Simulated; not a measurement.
**Geometry relaxation of Si4O (part 1 of 2)**

System: Si4O (slab, 5 atoms in the cell).
Method: DFT PBE, scalar-relativistic, plane waves, PAW, PAW set soft_1, spin-polarised.

The structure derives from an entry of the Crystallography Open Database. The input holds or restrains some coordinates. Forces given for the steps count only the free coordinates. Figures and captions count atoms from 1; the log counts them from 0 in places.

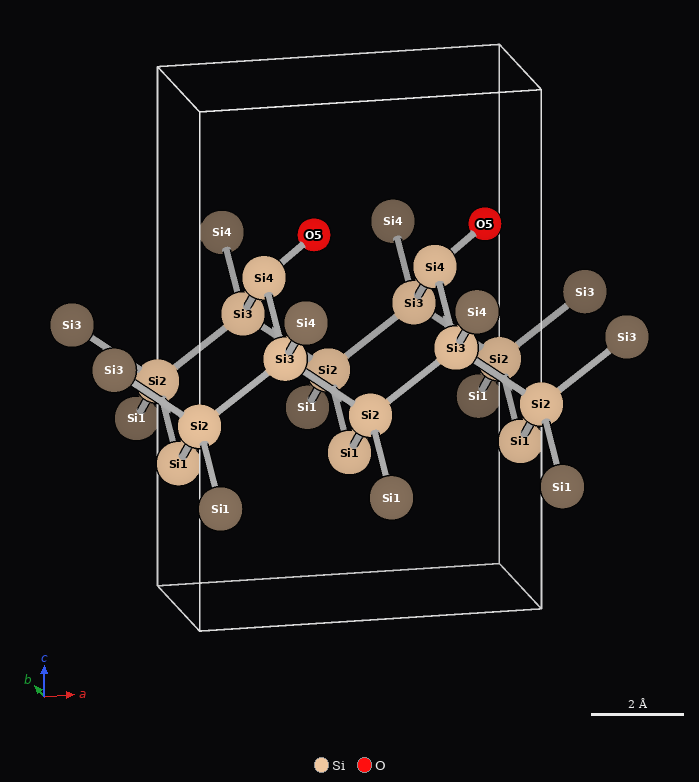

*The structure as given in the input (ball-and-stick view of the 2 × 1 repeat of the cell, with the vacuum cut short, seen slightly off an axis; neighbours outside the cell are drawn fainter; atoms are numbered from 1 in the order of the input). An atom can appear more than once, as a periodic image.*

Near neighbours in the periodic cell (some may lie outside the picture): Si has 2 Si at 2.37 Å; Si has 4 Si at 2.35 to 2.39 Å; Si has 1 O at 1.61 Å and 2 Si at 2.35 Å; O has 1 Si at 1.61 Å.

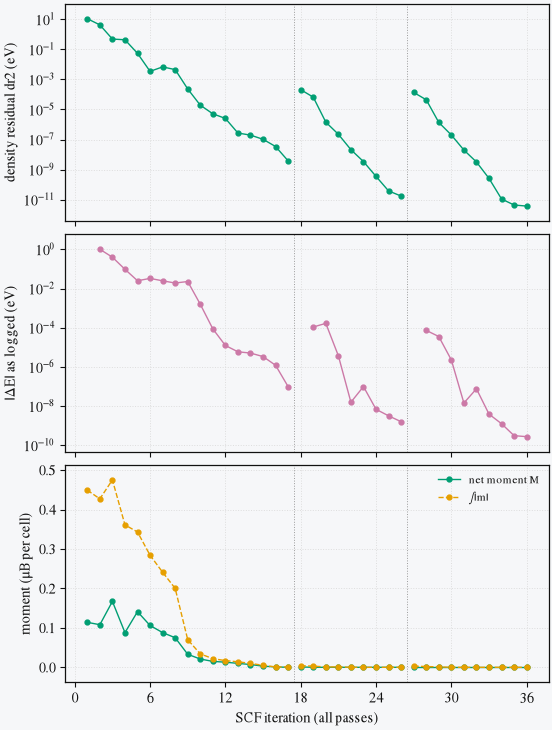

*Convergence of the self-consistent field: density residual dr2, size of the energy change and magnetic moment against the SCF iteration. The dotted lines part the SCF passes of the relaxation: geometry steps, rejected trials and re-solves on a re-selected basis.*

The passes take 17, 9 and 10 iterations. The net moment goes from 0.1 to 0.0 μB per cell, and ∫|m| falls to zero.

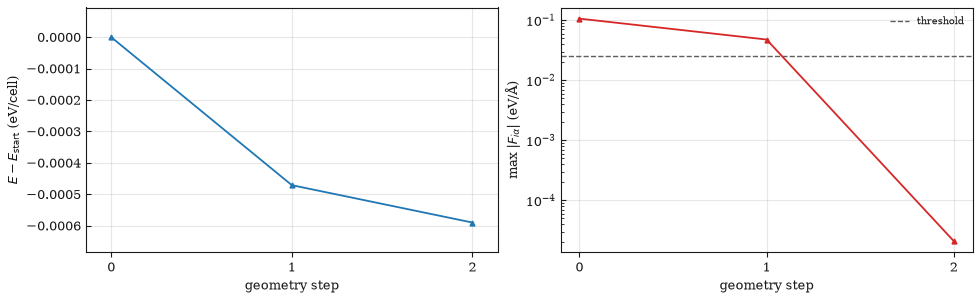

*Progress of the restrained relaxation, step by step (the first geometry is step 0 here and step 1 in the log).*

The largest move is that of O5, 0.011 Å. Si stays in place. The lattice vectors keep their values. Distances before and after: Si4–O5 1.610 → 1.605 Å. After 2 geometry steps the energy has fallen by 0.6 meV per cell of the calculation. The largest force component goes from 0.11 to under 0.0001 eV/Å. (Atoms are counted from 1 in the order of the input.)

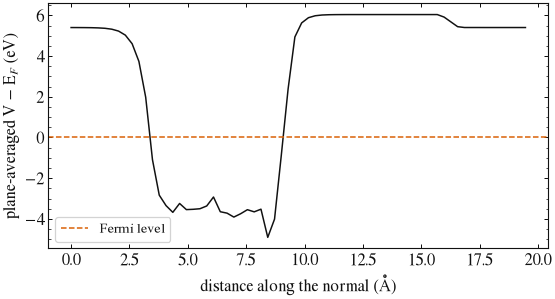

*Plane average of the electrostatic potential energy of an electron across the cell, from the Fermi level.*

The vacuum level lies 6.04 eV above the Fermi level on the upper side and 5.40 eV on the lower.

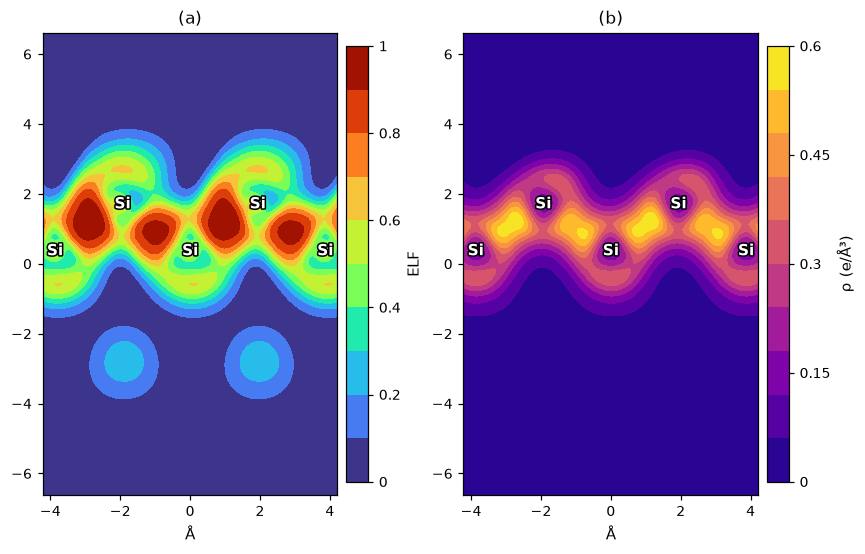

*(a) electron localisation function; (b) valence pseudo-density on the (100) plane of the calculation cell, a cut from vacuum to vacuum.*

Atoms in the plane: Si. The density dies away to nearly zero in the vacuum. The fields are those of the smooth PAW valence density.

The input that produced these results follows, with the program's output.

Input:
```yaml
crystal:
  lattice:
    - [3.8675355712, 0.0, 0.0]
    - [0.0, 3.8675355712, 0.0]
    - [0.0, 0.0, 19.6115149722]
  atoms:
    - { symbol: Si, position: [0.0, 0.5, 0.2039618054] }
    - { symbol: Si, position: [0.0, 0.0, 0.2736851448] }
    - { symbol: Si, position: [0.5, 0.0, 0.3452315372] }
    - { symbol: Si, position: [0.5, 0.5, 0.4136098095] }
    - { symbol: O, position: [0.8333333333, 0.6666666667, 0.4501964317], spin: 2.0 }
basis:
  ecutwfc: 420
kpoints:
  mp_grid: { grid: [7, 7, 1] }
hamiltonian:
  xc: pbe
  pseudopotentials: { kind: paw, paw: { folder: soft_1 } }
scf:
  occupations: { method: gaussian, width: 0.05 }
output:
  forces: true
  eigenvalues: true
  populations: true
  write_density: true
  write_potential: true
  elf: true
  volumetric_format: npy
magnetization:
  spin_polarized: true
relax:
  adjacent_minimum: "off"
  f_tol: 0.025
  max_steps: 16
  constraints: [{ sites: [0, 1, 2, 3] }, { sites: [4], fix: xy }]
efield:
  axis: 3
  dipole_correction: true
  ramp_width: 0.04
```

Run as:
```bash
dft run input.yaml --threads 1 --pin off --max-ram 3072MiB --backend cpu --events-out ev --progress --plain --runs-dir out
```

The program's output:
```
Engine: dft, x86_64-unknown-linux-gnu
Pseudopotentials: kind: paw
Pseudopotential: Si, paw, valence charge 4, recommended cutoff 420 eV (normal), [file]
Pseudopotential: O, paw, valence charge 6, recommended cutoff 420 eV (normal), [file]
Functional definition: PBE
  parameter kappa = 0.804
  parameter beta = 0.06672455060314922
  exchange = pbe_x(kappa = kappa, mu = beta*pi^2/3)
  correlation = pbe_c(beta = beta)
Crystal: 5 atoms, lattice volume = 293.346 Å³
Basis set: ecut = 420 eV, 5801 PW (Γ), exchange–correlation on 54×54×270 points (8 copies of the dense FFT grid, shifted against one another)
Bands: 17, of which v1, the nominal top of the filled ones, is band 11 counted from 1 (10 counted from 0)
Symmetry: 1 space group operations
k-points: 25 of 49 (time reversal used)
Non-local potential: Si, projectors of the file, l = 0: 2, l = 1: 2, l = 2: 1
Non-local potential: O, projectors of the file, l = 0: 2, l = 1: 2, l = 2: 1
PAW form: soft (Blöchl's): semilocal exchange-correlation on the pseudo side does not see the compensation charge
PAW one-centre angular grid: Si, 110 points (default); XC on 64 Gauss nodes
PAW one-centre angular grid: O, 110 points (default); XC on 64 Gauss nodes
Initial density: superposition of atomic densities (neutral atoms: chi_scale 0, normalization atom)
Starting moments: Σ|m| = 2 μB on 1 of 5 sites
Initial wavefunctions: pseudopotential atomic-orbital guess
Functional: x = pbe(κ = 0.804, μ = 0.2195149727645171), c = pbe(β = 0.06672455060314922)
SCF iter   1: F=—  HF=-3108.398823 eV  |F-HF|=—  |Δ(HF+E_count)|=         —  Δρ=5.54e-2 (↑1.61e-2 ↓5.54e-2)  dr2=1.11e1  dr2_m=2.63e0  M=0.114 μB ∫|m|=0.449 μB  β_m=0.30  ethr=3.10e-3  p=0.000 e·Å  D=3.83e-7 V/Å  ΔV_dip=-0.00 eV  dr2_dipole=7.52e-1  V_vac-E_F(+/−)=6.48/6.48 eV  ⟨swp⟩=11.5  Hψ=7682  notcnv=0
efield: sawtooth ramp at fractional position 0.8071 (placed from the atoms, in the widest stretch of the axis that holds none; the zero of the levels goes with the place), width 0.0400; the density the first Hamiltonian is built on has a dipole p = 0.000 e·Å; the dipole correction subtracts the counter field D = 3.83e-7 V/Å, which shifts the + side's vacuum level by -0.00 eV against the − side's; the planar-averaged density in the ramp window peaks in size at 3.8e-7 e/Å³
preconditioner: auto → LDOS  [metal: Δε(μ)=0.029 eV  Ē_g=7.992 eV  σ=0.050 eV  W_gap=0.31  n_scr=30 (ndim 8)  ℏωp=9.7 eV  f_vac=0.559  D(μ)=2.76/eV (n_scr^D=8)]
spin=Collinear: LDOS preconditioning applied to the charge; magnetization (m = ρ↑ − ρ↓) channel mixes plain (no charge-response kernel on spin).
SCF iter   2: F=—  HF=-3107.386856 eV  |F-HF|=—  |Δ(HF+E_count)|=    1.01e0  Δρ=3.35e-2 (↑1.41e-2 ↓3.35e-2)  dr2=4.29e0  dr2_m=1.26e0  M=0.108 μB ∫|m|=0.427 μB  β_m=0.30  ethr=3.10e-3  p=0.030 e·Å  D=1.86e-2 V/Å  ΔV_dip=-0.36 eV  dr2_dipole=6.24e-1  V_vac-E_F(+/−)=5.99/6.35 eV  ⟨swp⟩=2.9  Hψ=2172  notcnv=0  defer=66  κ⁻¹=1.0e0(r=1)
SCF iter   3: F=—  HF=-3106.989695 eV  |F-HF|=—  |Δ(HF+E_count)|=   3.97e-1  Δρ=1.96e-2 (↑1.96e-2 ↓1.07e-2)  dr2=4.89e-1  dr2_m=5.53e-1  M=0.167 μB ∫|m|=0.475 μB  β_m=0.30  ethr=3.10e-3  p=0.017 e·Å  D=1.04e-2 V/Å  ΔV_dip=-0.20 eV  dr2_dipole=3.00e-2  V_vac-E_F(+/−)=5.76/5.97 eV  ⟨swp⟩=3.0  Hψ=2016  notcnv=0  defer=66  κ⁻¹=3.6e-2(r=2)
SCF iter   4: F=—  HF=-3107.085641 eV  |F-HF|=—  |Δ(HF+E_count)|=   9.59e-2  Δρ=1.45e-2 (↑1.00e-2 ↓1.45e-2)  dr2=4.39e-1  dr2_m=3.80e-1  M=0.088 μB ∫|m|=0.361 μB  β_m=0.30  ethr=2.22e-3  p=-0.012 e·Å  D=-7.18e-3 V/Å  ΔV_dip=0.14 eV  dr2_dipole=9.24e-2  V_vac-E_F(+/−)=6.06/5.92 eV  ⟨swp⟩=2.5  Hψ=1967  notcnv=0  defer=63  κ⁻¹=7.5e-3(r=3)
SCF iter   5: F=—  HF=-3107.110610 eV  |F-HF|=—  |Δ(HF+E_count)|=   2.50e-2  Δρ=9.35e-3 (↑9.35e-3 ↓7.96e-3)  dr2=5.47e-2  dr2_m=1.98e-1  M=0.141 μB ∫|m|=0.343 μB  β_m=0.30  ethr=1.99e-3  p=-0.050 e·Å  D=-3.06e-2 V/Å  ΔV_dip=0.60 eV  dr2_dipole=3.88e-3  V_vac-E_F(+/−)=6.16/5.56 eV  ⟨swp⟩=2.5  Hψ=1276  notcnv=0  defer=63  κ⁻¹=4.4e-4(r=4)
SCF iter   6: F=—  HF=-3107.143543 eV  |F-HF|=—  |Δ(HF+E_count)|=   3.29e-2  Δρ=7.09e-3 (↑7.09e-3 ↓6.84e-3)  dr2=3.46e-3  dr2_m=1.30e-1  M=0.106 μB ∫|m|=0.284 μB  β_m=0.30  ethr=2.48e-4  p=-0.045 e·Å  D=-2.76e-2 V/Å  ΔV_dip=0.54 eV  dr2_dipole=8.12e-4  V_vac-E_F(+/−)=6.03/5.49 eV  ⟨swp⟩=2.7  Hψ=1530  notcnv=0  defer=65  κ⁻¹=8.6e-5(r=5)
SCF iter   7: F=—  HF=-3107.168390 eV  |F-HF|=—  |Δ(HF+E_count)|=   2.48e-2  Δρ=6.02e-3 (↑5.15e-3 ↓6.02e-3)  dr2=6.86e-3  dr2_m=8.38e-2  M=0.088 μB ∫|m|=0.241 μB  β_m=0.41  ethr=1.57e-5  p=-0.048 e·Å  D=-2.96e-2 V/Å  ΔV_dip=0.58 eV  dr2_dipole=2.01e-3  V_vac-E_F(+/−)=6.04/5.46 eV  ⟨swp⟩=2.1  Hψ=1398  notcnv=0  defer=65
Mixer restart at iter 7: flushing history
spin-set hold released at iteration 7 (site moments contracting): the magnetisation degrees of freedom join the quasi-Newton model from the next iteration; the mixer history was flushed
SCF iter   8: F=—  HF=-3107.187451 eV  |F-HF|=—  |Δ(HF+E_count)|=   1.91e-2  Δρ=4.27e-3 (↑3.69e-3 ↓4.27e-3)  dr2=4.52e-3  dr2_m=4.25e-2  M=0.075 μB ∫|m|=0.200 μB  β_m=0.65  ethr=1.57e-5  p=-0.049 e·Å  D=-3.03e-2 V/Å  ΔV_dip=0.59 eV  dr2_dipole=1.59e-3  V_vac-E_F(+/−)=6.05/5.46 eV  ⟨swp⟩=2.0  Hψ=1290  notcnv=0  defer=65
density mixer auto → msr1: a metal under ldos (density of states about μ 0.86 of a free-electron gas's, 30 screened modes)
SCF iter   9: F=—  HF=-3107.210237 eV  |F-HF|=—  |Δ(HF+E_count)|=   2.28e-2  Δρ=4.03e-4 (↑3.45e-4 ↓4.03e-4)  dr2=2.33e-4  dr2_m=3.62e-4  M=0.033 μB ∫|m|=0.070 μB  β_m=0.82  ethr=1.57e-5  p=-0.055 e·Å  D=-3.37e-2 V/Å  ΔV_dip=0.66 eV  dr2_dipole=9.09e-5  V_vac-E_F(+/−)=6.08/5.42 eV  ⟨swp⟩=3.3  Hψ=1795  notcnv=0  defer=65
SCF iter  10: F=—  HF=-3107.211818 eV  |F-HF|=—  |Δ(HF+E_count)|=   1.58e-3  Δρ=1.19e-4 (↑1.19e-4 ↓1.00e-4)  dr2=1.94e-5  dr2_m=3.04e-5  M=0.021 μB ∫|m|=0.034 μB  β_m=0.91  ethr=1.06e-6  p=-0.056 e·Å  D=-3.44e-2 V/Å  ΔV_dip=0.68 eV  dr2_dipole=6.52e-6  V_vac-E_F(+/−)=6.08/5.41 eV  ⟨swp⟩=3.4  Hψ=1817  notcnv=0  defer=65
SCF iter  11: F=—  HF=-3107.211905 eV  |F-HF|=—  |Δ(HF+E_count)|=   8.73e-5  Δρ=4.78e-5 (↑3.75e-5 ↓4.78e-5)  dr2=5.18e-6  dr2_m=3.55e-6  M=0.015 μB ∫|m|=0.022 μB  β_m=0.96  ethr=7.10e-8  p=-0.056 e·Å  D=-3.48e-2 V/Å  ΔV_dip=0.68 eV  dr2_dipole=3.82e-9  V_vac-E_F(+/−)=6.09/5.41 eV  ⟨swp⟩=22.9  Hψ=11219  notcnv=0
SCF iter  12: F=—  HF=-3107.211918 eV  |F-HF|=—  |Δ(HF+E_count)|=   1.24e-5  Δρ=2.89e-5 (↑2.89e-5 ↓2.56e-5)  dr2=2.54e-6  dr2_m=1.36e-6  M=0.013 μB ∫|m|=0.017 μB  β_m=0.98  ethr=2.36e-8  p=-0.056 e·Å  D=-3.48e-2 V/Å  ΔV_dip=0.68 eV  dr2_dipole=8.23e-9  V_vac-E_F(+/−)=6.09/5.40 eV  ⟨swp⟩=14.7  Hψ=8266  notcnv=0
SCF iter  13: F=—  HF=-3107.211924 eV  |F-HF|=—  |Δ(HF+E_count)|=   5.91e-6  Δρ=1.86e-5 (↑1.86e-5 ↓1.61e-5)  dr2=2.71e-7  dr2_m=7.55e-7  M=0.010 μB ∫|m|=0.014 μB  β_m=0.99  ethr=1.15e-8  p=-0.056 e·Å  D=-3.48e-2 V/Å  ΔV_dip=0.68 eV  dr2_dipole=9.57e-9  V_vac-E_F(+/−)=6.09/5.40 eV  ⟨swp⟩=13.8  Hψ=7781  notcnv=0
SCF iter  14: F=—  HF=-3107.211929 eV  |F-HF|=—  |Δ(HF+E_count)|=   5.09e-6  Δρ=1.18e-5 (↑1.01e-5 ↓1.18e-5)  dr2=1.97e-7  dr2_m=2.95e-7  M=0.007 μB ∫|m|=0.010 μB  β_m=0.99  ethr=1.23e-9  p=-0.056 e·Å  D=-3.48e-2 V/Å  ΔV_dip=0.68 eV  dr2_dipole=2.15e-9  V_vac-E_F(+/−)=6.09/5.40 eV  ⟨swp⟩=14.1  Hψ=7993  notcnv=0
SCF iter  15: F=—  HF=-3107.211932 eV  |F-HF|=—  |Δ(HF+E_count)|=   3.37e-6  Δρ=7.01e-6 (↑7.01e-6 ↓4.94e-6)  dr2=1.04e-7  dr2_m=8.47e-8  M=0.003 μB ∫|m|=0.005 μB  β_m=1.00  ethr=8.98e-10  p=-0.056 e·Å  D=-3.48e-2 V/Å  ΔV_dip=0.68 eV  dr2_dipole=3.68e-9  V_vac-E_F(+/−)=6.09/5.40 eV  ⟨swp⟩=14.4  Hψ=8013  notcnv=0
SCF iter  16: F=—  HF=-3107.211933 eV  |F-HF|=—  |Δ(HF+E_count)|=   1.21e-6  Δρ=2.09e-6 (↑2.06e-6 ↓2.09e-6)  dr2=3.43e-8  dr2_m=9.34e-9  M=0.001 μB ∫|m|=0.001 μB  β_m=0.98  ethr=4.71e-10  p=-0.056 e·Å  D=-3.48e-2 V/Å  ΔV_dip=0.68 eV  dr2_dipole=1.04e-8  V_vac-E_F(+/−)=6.09/5.40 eV  ⟨swp⟩=14.0  Hψ=7823  notcnv=0
SCF iter  17: F=-3107.211934 eV  HF=-3107.211934 eV  |F-HF|=7.58e-9  |Δ(HF+E_count)|=   9.80e-8  Δρ=1.06e-6 (↑9.94e-7 ↓1.06e-6)  dr2=3.79e-9  dr2_m=2.51e-9  M=0.000 μB ∫|m|=0.001 μB  ethr=1.56e-10  p=-0.056 e·Å  D=-3.48e-2 V/Å  ΔV_dip=0.68 eV  dr2_dipole=5.61e-10  V_vac-E_F(+/−)=6.09/5.40 eV  ⟨swp⟩=11.1  Hψ=6120  notcnv=0
WARN: the starting moments were not kept: the SCF closed with an absolute magnetisation of 5.8e-4 μB, where they sum to 2 μB in size (1 site). That is at most 0.1 of that sum. Measured as dr2_m measures the in/out step, that magnetisation stands 3.4e-8 eV from none, at or under the dr2_threshold of 1.6e-5 eV: it is no larger than a step whose dr2_m would equal this threshold. The system may hold no moment; this SCF shows only that its start led to no more than that. To try another start: raise the starting moments (crystal.atoms[].spin, magnetization.per_species, magnetization.initial_magnetization, or on a non-collinear deck that types none of these the spinor_matrix: blocks that start its atoms; where the total moment is fixed, keep their sum and leave initial_magnetization as it is; typed ones take the place of any that the run laid by itself, positive ones on a crystal's lanthanoids without a Hubbard term where scf.initial_density.shell_occupations: [] is typed) or, if the notice of its spin-set hold's release reads "site moments contracting" or "site moments show no strong build", lengthen the hold (scf.mixing.spin_hold: { on: { confirm: 4 } }). Each may lead to a state that holds a moment. A second SCF, from the converged charge density, with the starting moments and any scf.initial_density.shell_occupations laid on it anew, would have followed, and was not run: the deck does not ask for one (magnetization.retry_lost_moments is false, the default). To let it run, set magnetization.retry_lost_moments: true and run the deck again, where that key's refused combinations let it; where memory then withholds it, that run's warning says so.
SCF 1 converged in 17 iterations: F = -3107.211934 eV  dr2 = 3.79e-9
  greatest PAW one-centre occupation: 0.875 electrons in one spin orbital (limit 2), on the O atom at site 4 (counted from 0), in its partial waves of l = 0
relax step   1: F+E_penalty+E_count = -3107.21193356 eV  Δ(F+E_penalty+E_count) = +0.000e0 eV  max|allowed force component| = 1.062e-1 eV/Å  Δτ_max = 0.0000 Å  (17 SCF iters, dr2 threshold 1.56e-5 eV, accepted)
Initial density: handed on by an earlier stage of this run
Starting moments: Σ|m| = 2 μB on 1 of 5 sites; this step starts from the density that it was given
Initial wavefunctions: those handed on with the density
iter 1 solved again at ethr=8.68e-7 eV; its pass at ethr=3.10e-3 eV (dr2=1.91e-4 eV) is discarded
```

The PBE relaxation behind this (5 atoms in its input) took 7 min of wall time on one thread of AMD EPYC 7571, with a peak memory of 0.62 GiB. The host was shared with other jobs. The program was a development build.
